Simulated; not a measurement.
Run report: GaAs, phonon calculation (part 1 of 2)

- system: GaAs (F-43m, 2 atoms in the cell)
- method: DFT, PBEsol, PAW with the program's default frozen-core files, scalar-relativistic; harmonic phonons by finite displacements, no spin polarisation

The structure derives from an entry of the Crystallography Open Database. It belongs to a series of runs on one base structure; here: volume scaled by 1.015, PAW files. Figures and captions count atoms from 1; the log counts them from 0 in places.

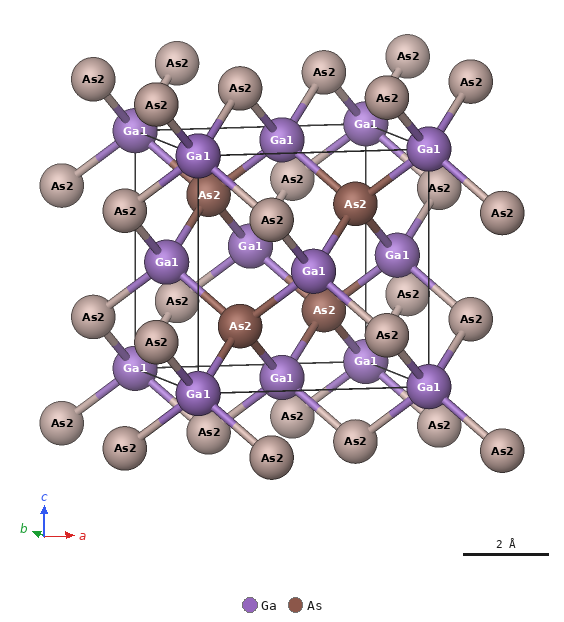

The structure (ball-and-stick view of the cell 4 times as large as that of the calculation, set on its symmetry axes, seen slightly off an axis; neighbours outside the cell are drawn fainter; atoms are numbered from 1 in the order of the input). Near neighbours in the crystal (not all of them lie inside the picture): Ga has 4 As at 2.46 Å; As has 4 Ga at 2.46 Å.

Input
```yaml
crystal:
  lattice:
    - [0.0, 2.84327620349, 2.84327620349]
    - [2.84327620349, 0.0, 2.84327620349]
    - [2.84327620349, 2.84327620349, 0.0]
  atoms:
    - { symbol: Ga, position: [0.0, 0.0, 0.0] }
    - { symbol: As, position: [0.75, 0.75, 0.75] }
kpoints:
  mp_grid: { grid: [8, 8, 8] }
scf:
  occupations: { method: fixed }
hamiltonian:
  xc: pbesol
  pseudopotentials: { kind: paw }
phonons:
  qmesh: [2, 2, 2]
  qpath:
    path:
      - [0.0, 0.0, 0.0]
      - [-0.5, -0.5, 0.0]
      - [-0.375, -0.375, 0.25]
      - [-0.375, 0.0, 0.375]
      - [0.0, 0.0, 0.0]
      - [0.0, 0.0, 0.5]
      - [-0.5, -0.25, 0.25]
      - [-0.5, -0.5, 0.0]
    npoints: 6
  temperatures: { t_min: 0, t_max: 1000, t_step: 100 }
```

Machine: 1 thread of Intel Xeon @ 2.50GHz (Skylake/Cascade Lake), 12 GiB of memory available, shared host.

Run as:
```bash
dft run input.yaml --threads 1 --pin off --max-ram 3072MiB --backend cpu --events-out ev --progress --plain --runs-dir out
```

The program's output
```
Warning: phonons: the dynamical matrix that this run interpolates holds no multipole term above the dipole-dipole one, and a site of this crystal is no centre of inversion, so its interpolated transverse optical and acoustic branches and sound speeds can stay off near Gamma, and the density of states and the thermodynamics with them. What a run solves at a wave vector of phonons.qpoints, Gamma apart, where the deck admits one, is free of this, and under fd what a larger phonons.supercell samples
Engine: dft, x86_64-unknown-linux-gnu
Pseudopotentials: kind: paw
Pseudopotential: Ga, paw, valence charge 13, recommended cutoff 420 eV (normal), Ga.paw
Pseudopotential: As, paw, valence charge 15, recommended cutoff 420 eV (normal), As.paw
Functional definition: PBEsol
  exchange = pbesol_x
  correlation = pbesol_c
Crystal: 4 atoms, lattice volume = 91.943 Å³
Basis set: ecut = 420 eV, 1827 PW (Γ), FFT grids on a1, a2, −a1+a2+a3, exchange–correlation on 54×54×80 points (8 copies of the dense FFT grid, shifted against one another)
Bands: 34, of which v1, the nominal top of the filled ones, is band 28 counted from 1 (27 counted from 0)
Symmetry: 16 space group operations
k-points: 39 of 256 (time reversal used)
Non-local potential: Ga, projectors of the file, l = 0: 2, l = 1: 2, l = 2: 3, l = 3: 1
Non-local potential: As, projectors of the file, l = 0: 2, l = 1: 2, l = 2: 3, l = 3: 1
PAW form: soft (Blöchl's): semilocal exchange-correlation on the pseudo side does not see the compensation charge
PAW frozen core: Ga, regenerated for the run's functional, and the local potential with it (the file was generated under x = pbe(κ = 0.804, μ = 0.2195149727645171), c = pbe(β = 0.06672455060314922))
PAW frozen core: As, regenerated for the run's functional, and the local potential with it (the file was generated under x = pbe(κ = 0.804, μ = 0.2195149727645171), c = pbe(β = 0.06672455060314922))
PAW one-centre angular grid: Ga, 590 points (default); XC on 64 Gauss nodes
PAW one-centre angular grid: As, 590 points (default); XC on 64 Gauss nodes
Initial density: handed on by an earlier stage of this run
Initial wavefunctions: those handed on with the density
Functional: x = pbesol(κ = 0.804, μ = 0.12345679012345678), c = pbesol(β = 0.046)
SCF iter   1: F=—  HF=-17113.705429 eV  |F-HF|=—  |Δ(HF+E_count)|=         —  Δρ=1.52e-7  dr2=9.59e-12  ethr=1.12e-12  ⟨swp⟩=3.0  Hψ=3828  notcnv=0
preconditioner: auto → Resta (q_TF=auto, 2.512 Å⁻¹)  ε∞=3.6  [insulator: Δε(μ)=0.313 eV  Ē_g=14.538 eV  n_scr=28 (ndim 8)  ℏωp=23.2 eV  f_vac=0.075  ε∞_Penn≈3.6]
SCF iter   2: F=-17113.705429 eV  HF=-17113.705429 eV  |F-HF|=0.00e0  |Δ(HF+E_count)|=  3.64e-12  Δρ=4.84e-8  dr2=1.47e-12  ethr=1.00e-12  ⟨swp⟩=4.0  Hψ=3964  notcnv=0
SCF 1 converged in 2 iterations: F = -17113.705429 eV  dr2 = 1.47e-12
  greatest PAW one-centre occupation: 0.999 electrons in one spin orbital (limit 2), on the As atom at site 3 (counted from 0), in its partial waves of l = 2
Crystal: 2 atoms, lattice volume = 45.971 Å³
Basis set: ecut = 420 eV, 893 PW (Γ), exchange–correlation on 54×54×54 points (8 copies of the dense FFT grid, shifted against one another)
Bands: 18, of which v1, the nominal top of the filled ones, is band 14 counted from 1 (13 counted from 0)
Symmetry: 24 space group operations
k-points: 95 of 512 (irreducible under 4 space group operations, time reversal used)
Initial density: read from a saved state, or passed on in memory by an earlier SCF of this step, an earlier step, the calling program or the single point that the run made first
Initial wavefunctions: pseudopotential atomic-orbital guess
iter 1 solved again at ethr=2.55e-7 eV; its pass at ethr=3.10e-3 eV (dr2=7.13e-5 eV) is discarded
SCF iter   1: F=—  HF=-8556.852717 eV  |F-HF|=—  |Δ(HF+E_count)|=         —  Δρ=8.29e-7  dr2=1.47e-10  ethr=2.55e-7  ⟨swp⟩=2.0  Hψ=11047  notcnv=0  defer=179
eigensolver tolerance schedule: the retry pair's looser diagonalisation over-reported the residual by 485424.40 of it (diagonalisation noise at an unbounded share of the residual, at the tolerance the schedule requests for it); recorded, not acted on — ethr = c·dr2/N_el stays at c = 1.0e-1
preconditioner: auto → none  [insulator: Δε(μ)=0.313 eV  Ē_g=15.340 eV  n_scr=14 (ndim 8)  ℏωp=23.2 eV  f_vac=0.072  ε∞_Penn≈3.3]
SCF iter   2: F=—  HF=-8556.852714 eV  |F-HF|=—  |Δ(HF+E_count)|=   2.73e-6  Δρ=7.02e-7  dr2=1.32e-10  ethr=1.00e-12  ⟨swp⟩=3.0  Hψ=4282  notcnv=0  defer=18
SCF iter   3: F=-8556.852714 eV  HF=-8556.852714 eV  |F-HF|=3.64e-11  |Δ(HF+E_count)|=  9.64e-11  Δρ=3.44e-7  dr2=2.66e-11  ethr=1.00e-12  ⟨swp⟩=3.9  Hψ=6747  notcnv=0
SCF 2 converged in 3 iterations: F = -8556.852714 eV  dr2 = 2.66e-11
  greatest PAW one-centre occupation: 0.999 electrons in one spin orbital (limit 2), on the As atom at site 1 (counted from 0), in its partial waves of l = 2
NSCF: frozen V_eff on 3 k-points
DFPT response loops at Γ: preconditioner auto → none (the input reference at scf.mixing.eps_inf says where Resta's filter doesn't serve); β = 0.50; Broyden in place of MSR1
── the response to a field inside a basis, on 10×10×10 k-points: an SCF that follows is theirs, and a resumed run solves both again ──
Bands: 15, of which v1, the nominal top of the filled ones, is band 14 counted from 1 (13 counted from 0)
k-points: 110
Initial wavefunctions: pseudopotential atomic-orbital guess (no wavefunctions were taken with the density)
Eigensolver: Dense (110 Hₖ)
SCF iter   1: F=—  HF=-8556.856144 eV  |F-HF|=—  |Δ(HF+E_count)|=         —  Δρ=2.07e-4  dr2=2.49e-5  ethr=1.00e-1
preconditioner: auto → none  [insulator: Δε(μ)=0.334 eV  Ē_g=12.898 eV  n_scr=14 (ndim 8)  ℏωp=23.2 eV  f_vac=0.072  ε∞_Penn≈4.2]
SCF iter   2: F=—  HF=-8556.856136 eV  |F-HF|=—  |Δ(HF+E_count)|=   7.60e-6  Δρ=1.06e-4  dr2=3.09e-6  ethr=8.90e-8
SCF iter   3: F=—  HF=-8556.856136 eV  |F-HF|=—  |Δ(HF+E_count)|=   1.02e-7  Δρ=3.48e-5  dr2=4.54e-7  ethr=1.10e-8
SCF iter   4: F=-8556.856136 eV  HF=-8556.856136 eV  |F-HF|=2.54e-8  |Δ(HF+E_count)|=   7.95e-9  Δρ=5.38e-6  dr2=1.40e-8  ethr=1.62e-9
SCF 1 converged in 4 iterations: F = -8556.856136 eV  dr2 = 1.40e-8
DFPT response loops at Γ: mixed as the last ones told, above
Symmetry: 1 space group operations
k-points: 132 of 256 (time reversal used)
iter 1 solved again at ethr=1.27e-8 eV; its pass at ethr=3.10e-3 eV (dr2=7.13e-6 eV) is discarded
SCF iter   1: F=—  HF=-17113.705402 eV  |F-HF|=—  |Δ(HF+E_count)|=         —  Δρ=1.65e-4  dr2=7.15e-6  ethr=1.27e-8  ⟨swp⟩=2.2  Hψ=16655  notcnv=0  defer=270
preconditioner: auto → Resta (q_TF=auto, 2.512 Å⁻¹)  ε∞=3.6  [insulator: Δε(μ)=0.309 eV  Ē_g=14.538 eV  n_scr=28 (ndim 8)  ℏωp=23.2 eV  f_vac=0.075  ε∞_Penn≈3.6]
SCF iter   2: F=—  HF=-17113.705401 eV  |F-HF|=—  |Δ(HF+E_count)|=   9.63e-7  Δρ=7.95e-5  dr2=1.60e-6  ethr=1.27e-8  ⟨swp⟩=2.1  Hψ=5532  notcnv=0  defer=222
SCF iter   3: F=—  HF=-17113.705401 eV  |F-HF|=—  |Δ(HF+E_count)|=   1.21e-7  Δρ=7.39e-6  dr2=4.26e-8  ethr=2.86e-9  ⟨swp⟩=2.0  Hψ=6056  notcnv=0  defer=221
SCF iter   4: F=—  HF=-17113.705401 eV  |F-HF|=—  |Δ(HF+E_count)|=   1.70e-8  Δρ=2.32e-6  dr2=4.63e-9  ethr=7.60e-11  ⟨swp⟩=2.0  Hψ=7963  notcnv=0  defer=221
SCF iter   5: F=—  HF=-17113.705401 eV  |F-HF|=—  |Δ(HF+E_count)|=   4.39e-9  Δρ=9.64e-7  dr2=7.81e-10  ethr=8.27e-12  ⟨swp⟩=2.0  Hψ=7963  notcnv=0  defer=221
SCF iter   6: F=—  HF=-17113.705401 eV  |F-HF|=—  |Δ(HF+E_count)|=  2.87e-10  Δρ=3.19e-7  dr2=1.21e-10  ethr=1.40e-12  ⟨swp⟩=2.0  Hψ=6643  notcnv=0  defer=221
SCF iter   7: F=—  HF=-17113.705401 eV  |F-HF|=—  |Δ(HF+E_count)|=  2.91e-11  Δρ=1.57e-7  dr2=2.47e-11  ethr=1.00e-12  ⟨swp⟩=2.3  Hψ=7162  notcnv=0  defer=221
SCF iter   8: F=-17113.705401 eV  HF=-17113.705401 eV  |F-HF|=0.00e0  |Δ(HF+E_count)|=    0.00e0  Δρ=3.63e-8  dr2=1.44e-12  ethr=1.00e-12  ⟨swp⟩=5.0  Hψ=19759  notcnv=0
SCF 2 converged in 8 iterations: F = -17113.705401 eV  dr2 = 1.44e-12
Symmetry: 2 space group operations
k-points: 86 of 256 (time reversal used)
iter 1 solved again at ethr=1.25e-8 eV; its pass at ethr=3.10e-3 eV (dr2=7.00e-6 eV) is discarded
SCF iter   1: F=—  HF=-17113.705401 eV  |F-HF|=—  |Δ(HF+E_count)|=         —  Δρ=9.78e-5  dr2=5.49e-6  ethr=1.25e-8  ⟨swp⟩=2.1  Hψ=11691  notcnv=0  defer=152
preconditioner: auto → Resta (q_TF=auto, 2.512 Å⁻¹)  ε∞=3.6  [insulator: Δε(μ)=0.311 eV  Ē_g=14.538 eV  n_scr=28 (ndim 8)  ℏωp=23.2 eV  f_vac=0.076  ε∞_Penn≈3.6]
SCF iter   2: F=—  HF=-17113.705400 eV  |F-HF|=—  |Δ(HF+E_count)|=   9.03e-7  Δρ=5.40e-5  dr2=1.73e-6  ethr=9.80e-9  ⟨swp⟩=1.0  Hψ=2780  notcnv=0  defer=144
SCF iter   3: F=—  HF=-17113.705398 eV  |F-HF|=—  |Δ(HF+E_count)|=   1.21e-6  Δρ=4.26e-6  dr2=1.71e-8  ethr=3.09e-9  ⟨swp⟩=2.5  Hψ=4266  notcnv=0  defer=144
SCF iter   4: F=—  HF=-17113.705398 eV  |F-HF|=—  |Δ(HF+E_count)|=   4.49e-9  Δρ=2.05e-6  dr2=3.28e-9  ethr=3.05e-11  ⟨swp⟩=2.0  Hψ=5181  notcnv=0  defer=144
SCF iter   5: F=—  HF=-17113.705398 eV  |F-HF|=—  |Δ(HF+E_count)|=   3.05e-9  Δρ=7.16e-7  dr2=4.43e-10  ethr=5.86e-12  ⟨swp⟩=2.0  Hψ=5188  notcnv=0  defer=144
SCF iter   6: F=—  HF=-17113.705398 eV  |F-HF|=—  |Δ(HF+E_count)|=  3.82e-10  Δρ=2.11e-7  dr2=4.58e-11  ethr=1.00e-12  ⟨swp⟩=2.0  Hψ=5181  notcnv=0  defer=144
SCF iter   7: F=-17113.705398 eV  HF=-17113.705398 eV  |F-HF|=1.82e-11  |Δ(HF+E_count)|=  2.18e-11  Δρ=9.07e-8  dr2=6.04e-12  ethr=1.00e-12  ⟨swp⟩=5.4  Hψ=13009  notcnv=0
SCF 3 converged in 7 iterations: F = -17113.705398 eV  dr2 = 6.04e-12
iter 1 solved again at ethr=1.00e-12 eV; its pass at ethr=3.10e-3 eV (dr2=4.42e-10 eV) is discarded
SCF iter   1: F=—  HF=-17113.705398 eV  |F-HF|=—  |Δ(HF+E_count)|=         —  Δρ=9.95e-7  dr2=3.83e-10  ethr=1.00e-12  ⟨swp⟩=3.0  Hψ=13947  notcnv=0  defer=145
SCF iter   2: F=—  HF=-17113.705399 eV  |F-HF|=—  |Δ(HF+E_count)|=   2.18e-7  Δρ=5.17e-7  dr2=8.79e-11  ethr=1.00e-12  ⟨swp⟩=2.0  Hψ=5067  notcnv=0  defer=145
SCF iter   3: F=—  HF=-17113.705399 eV  |F-HF|=—  |Δ(HF+E_count)|=  7.28e-12  Δρ=1.47e-7  dr2=1.05e-11  ethr=1.00e-12  ⟨swp⟩=1.0  Hψ=2778  notcnv=0  defer=145
SCF iter   4: F=-17113.705399 eV  HF=-17113.705399 eV  |F-HF|=3.64e-12  |Δ(HF+E_count)|=  3.64e-12  Δρ=3.87e-8  dr2=1.55e-12  ethr=1.00e-12  ⟨swp⟩=5.0  Hψ=12278  notcnv=0
SCF 4 converged in 4 iterations: F = -17113.705399 eV  dr2 = 1.55e-12
Basis set: ecut = 420 eV, 1779 PW (Γ), FFT grids on a1, a2, −a2+a3, exchange–correlation on 54×54×96 points (8 copies of the dense FFT grid, shifted against one another)
Symmetry: 12 space group operations
k-points: 35 of 256 (time reversal used)
SCF iter   1: F=—  HF=-17113.705429 eV  |F-HF|=—  |Δ(HF+E_count)|=         —  Δρ=1.50e-7  dr2=9.30e-12  ethr=1.12e-12  ⟨swp⟩=3.0  Hψ=3448  notcnv=0
preconditioner: auto → Resta (q_TF=auto, 2.512 Å⁻¹)  ε∞=3.5  [insulator: Δε(μ)=0.313 eV  Ē_g=14.552 eV  n_scr=28 (ndim 8)  ℏωp=23.2 eV  f_vac=0.076  ε∞_Penn≈3.5]
SCF iter   2: F=-17113.705429 eV  HF=-17113.705429 eV  |F-HF|=3.64e-12  |Δ(HF+E_count)|=    0.00e0  Δρ=4.81e-8  dr2=1.46e-12  ethr=1.00e-12  ⟨swp⟩=4.0  Hψ=3561  notcnv=0
SCF 5 converged in 2 iterations: F = -17113.705429 eV  dr2 = 1.46e-12
k-points: 78 of 256 (time reversal used)
iter 1 solved again at ethr=1.57e-8 eV; its pass at ethr=3.10e-3 eV (dr2=8.81e-6 eV) is discarded
```

Run time: the PBEsol phonon run behind this needed 4.2 min of wall time on one thread of Intel Xeon Platinum 8259CL (Skylake/Cascade Lake). The machine was shared, so the time is rough. The program was a development build.
